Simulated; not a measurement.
# Neighbours in Sb, shell by shell

Sb in the cubic space group Fm3̄m; a = 4.714 Å. Cell and atoms were relaxed with PBEsol.

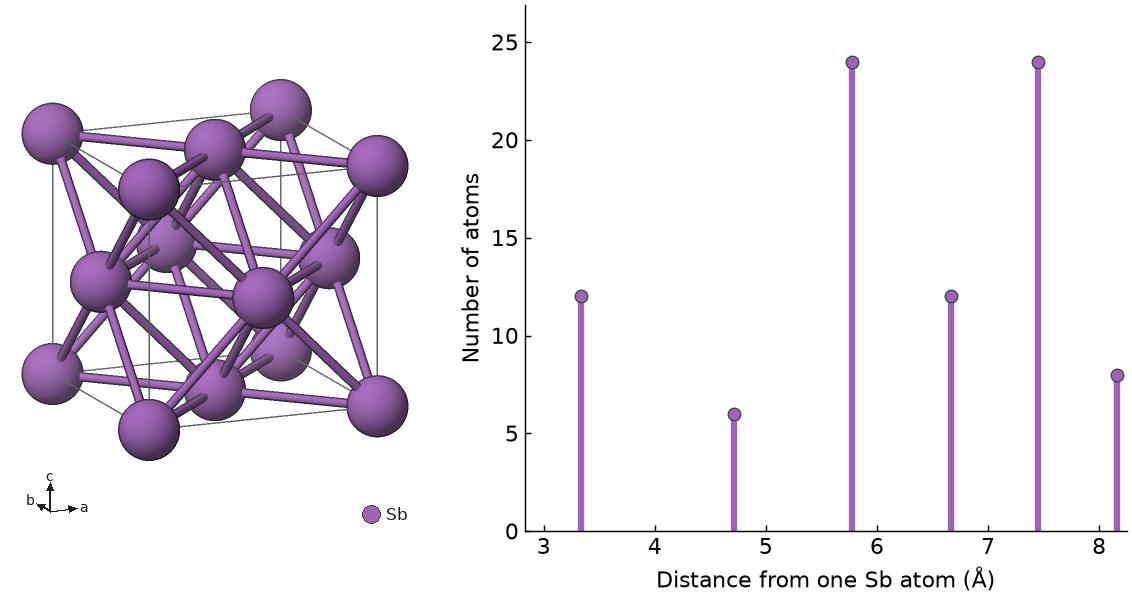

Counting outward from one Sb, the atoms come in shells: 12 Sb at 3.33 Å, 6 Sb at 4.71 Å, 24 Sb at 5.77 Å and 12 Sb at 6.67 Å. Twelve nearest neighbours, six at √2 and 24 at √3 times their distance mark a face-centred cubic lattice. These are the distances at which a pair distribution function of the crystal peaks.

| distance (Å) | element | atoms |
| --- | --- | --- |
| 3.333 | Sb | 12 |
| 4.714 | Sb | 6 |
| 5.773 | Sb | 24 |
| 6.666 | Sb | 12 |
| 7.453 | Sb | 24 |
| 8.164 | Sb | 8 |

This is not the usual form of Sb, which has the space group R3̄m.

Measured cost: 3.5 s on 4 threads of Arm Neoverse V1, shared host (cell relaxation, PBEsol, Sb, 1 atom, k-mesh 16×16×16, cutoff 420 eV).
